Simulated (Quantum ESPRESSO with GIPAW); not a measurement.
# Calculated ¹⁹F NMR of LaF₃

Fluocerite-(La) (LaF₃), space group P3̄c1, No. 165. GIPAW with PBEsol, as programmed for Quantum ESPRESSO, gave the shielding tensors, after atoms and cell had been relaxed. No reference is used here: the axis counts from the most shielded site, F(3). The spectrum is drawn from the tensors for spinning at 50 kHz in 9.4 T, with lines 2.0 ppm wide; couplings between nuclei are left out.

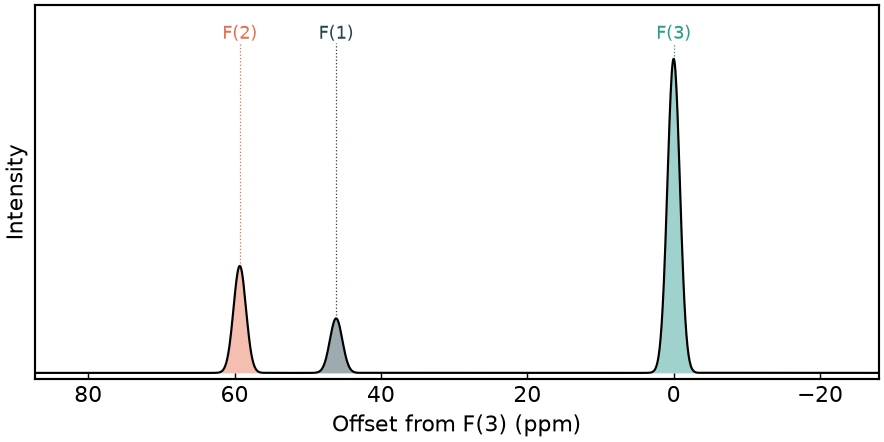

```
site                 neighbours  atoms in the computed cell  offset (ppm)
F(2)         three La at 2.40 Å                           4          59.3
F(1)         three La at 2.44 Å                           2          46.1
F(3)  four La at 2.44 to 3.01 Å                          12           0.0
```

The areas stand as 2 : 1 : 6, as the numbers of atoms on the sites do. The scale runs to the left, so the line farthest to the right belongs to the most shielded site, F(3). Spinning sidebands, none over 6 % of the strongest line, lie outside the window.

Wall times in the study that this comes from, which may hold more runs than are used here (PBEsol, LaF3, 24 atoms, k-mesh 3×3×2, cutoff 85 Ry), all on 4 MPI ranks of Arm Neoverse V2, shared host:

| program | run | wall time |
| --- | --- | --- |
| Quantum ESPRESSO's pw.x | SCF | 5.6 min |
| Quantum ESPRESSO's gipaw.x | NMR shieldings | 65 min |

Each time is that of one step. Some steps read the files of earlier runs, which need not all be listed here.

[This study's Quantum ESPRESSO runs used a patched development version (8.0dev).]
